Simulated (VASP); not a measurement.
# PbF₂: electron bands, by element

Fluorocronite (PbF₂) in the cubic space group Fm3̄m, a = 5.956 Å. Computed with PBE in VASP (7 × 7 × 7 k-points). The size of the dots shows how much of each state lies on each element, as shares of the weight projected on atoms.

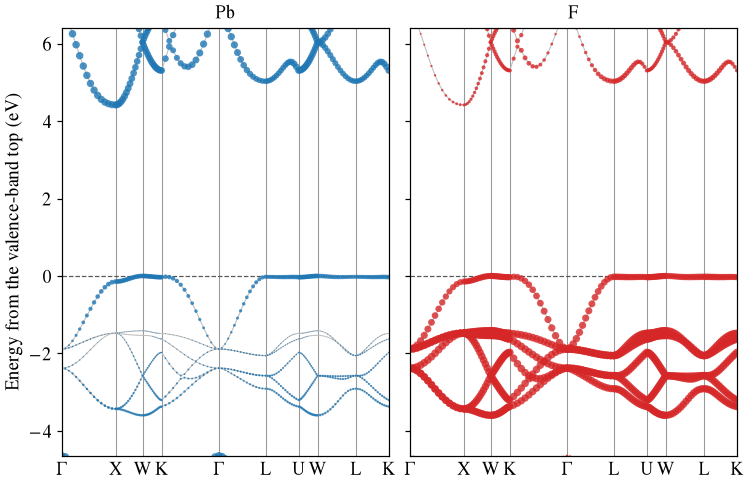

At the valence-band top, at W, 64 % of the weight lies on F and 36 % on Pb. At the conduction-band bottom, at X, 86 % of the weight lies on Pb and 14 % on F. Along this path the valence-band top lies at W and the conduction-band bottom at X. That makes an indirect gap of 4.42 eV. Vertical transitions start at 4.56 eV, at X. PBE as a rule gives too small a gap, so the measured one is probably larger. No spin–orbit coupling is included, which for Pb changes the bands noticeably.

Run time: 33 s on 2 MPI ranks of Intel Xeon 6975P-C (Granite Rapids), shared host (VASP, SCF and bands, PBE+D3(BJ), PbF2, 3 atoms, k-mesh 7×7×7, cutoff 520 eV).
